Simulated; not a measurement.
Input file:

```
crystal:
  lattice:
    - [7.4301673996, 0.0, 0.0]
    - [0.0, 7.4301673996, 0.0]
    - [0.0, 0.0, 7.4301673996]
  atoms:
    - { symbol: Gd, position: [0.7743825345, 1.0208433808, 0.0728005237], spin: 7.63 }
    - { symbol: Gd, position: [0.7357361057, 0.4366618437, 0.3718014626], spin: 7.63 }
    - { symbol: Gd, position: [0.3520610228, 0.9022363881, 0.4536239966], spin: 7.62 }
    - { symbol: Gd, position: [0.7745585621, 0.7413182381, 0.7023570427], spin: 7.61 }
    - { symbol: Gd, position: [0.4293064522, 0.3722728995, 0.9956135038], spin: 7.62 }
    - { symbol: Gd, position: [0.1063390811, 0.217705046, 0.6916830096], spin: 7.61 }
    - { symbol: Si, position: [0.4414674875, 0.986533071, 0.8276995599] }
    - { symbol: Si, position: [0.3806675629, 0.2902370776, 0.3955166303] }
    - { symbol: Si, position: [0.8962872694, 1.0109284155, 0.4370741018] }
    - { symbol: Si, position: [0.4130259297, 0.5280966277, 0.6060458986] }
    - { symbol: Si, position: [0.8543054516, 0.3794857966, -0.0407535336] }
    - { symbol: Si, position: [0.7305195496, 0.6447765392, 1.0647380057] }
    - { symbol: Zn, position: [0.1194521431, 0.5630441458, 0.4589597852] }
    - { symbol: Zn, position: [0.0826858203, 0.2492108103, 0.2358629708] }
    - { symbol: Zn, position: [0.073890531, 0.6527035118, 0.1015767035] }
    - { symbol: Zn, position: [0.4286534178, 0.7656490397, 0.0897953497] }
    - { symbol: Zn, position: [0.1974325883, -0.0026003166, 0.0502633035] }
    - { symbol: Zn, position: [0.6537646751, 0.1577856238, 0.6477949017] }
basis:
  ecutwfc: 420
kpoints:
  mp_grid: { grid: [2, 2, 2] }
hamiltonian:
  xc: pbe
scf:
  occupations: { method: gaussian, width: 0.05 }
  lower_state_search: "off"
  n_extra_bands: 126
output:
  forces: true
  stress: true
  eigenvalues: true
  populations: true
  dos: { projected: true, de: 0.05 }
  bader: true
  write_density: true
  write_potential: true
  elf: true
  volumetric_format: npy
magnetization:
  spin_polarized: true
checkpoint:
  read: start.run
  write: ck
  compress: false
  write_wavefunctions: false
  write_every: 100000
```

Command:

```sh
dft run input.yaml --threads 8 --pin off --max-ram 14336MiB --backend cpu --events-out ev --progress --plain --runs-dir out
```

Not relaxed (largest force 0.8 eV/Å); spin-polarised.

The calculation used DFT PBE, scalar-relativistic, plane waves, PAW.

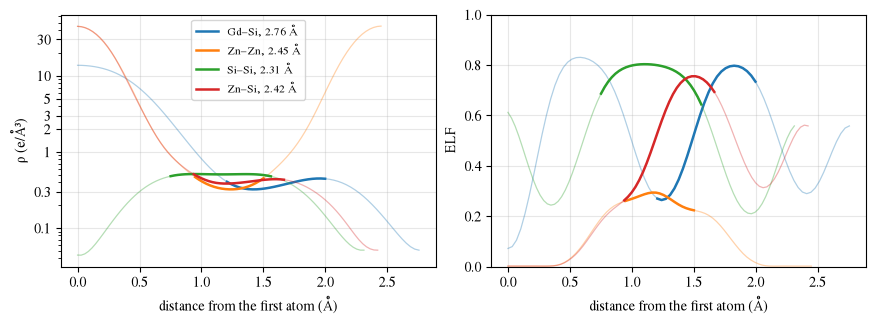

GdZnSi (amorphous cell). Valence electron density and electron localisation function along straight lines between neighbouring atoms. Thin, pale parts lie inside the atomic spheres.

The density is the valence pseudo-density of a PAW calculation; it isn't the true density close to the nuclei.

Compare the contacts.

Answer. Gd–Si (2.76 Å): ρ is about 0.32 e/Å³ halfway; the ELF peaks at about 0.80 in the valence shell of Si, 0.9 Å from its nucleus, and is about 0.35 at the midpoint.
Zn–Zn (2.45 Å): the density is about 0.32 e/Å³ at the midpoint; the ELF is about 0.30 at the midpoint (no shared electron pair shows on this line).
Si–Si (2.31 Å): ρ at the midpoint is about 0.51 e/Å³; the ELF peaks at about 0.80 between the atoms.
Zn–Si (2.42 Å): the density is about 0.38 e/Å³ at the midpoint; the ELF peaks at about 0.75 in the valence shell of Si, 0.9 Å from its nucleus, and is about 0.55 at the midpoint.

Timing: the PBE single point behind this (18 atoms in its input) took 60 s of wall time on 8 threads of Arm Neoverse V1, with a peak memory of 3.4 GiB. The host was shared, so the time is rough. The program was a development build.
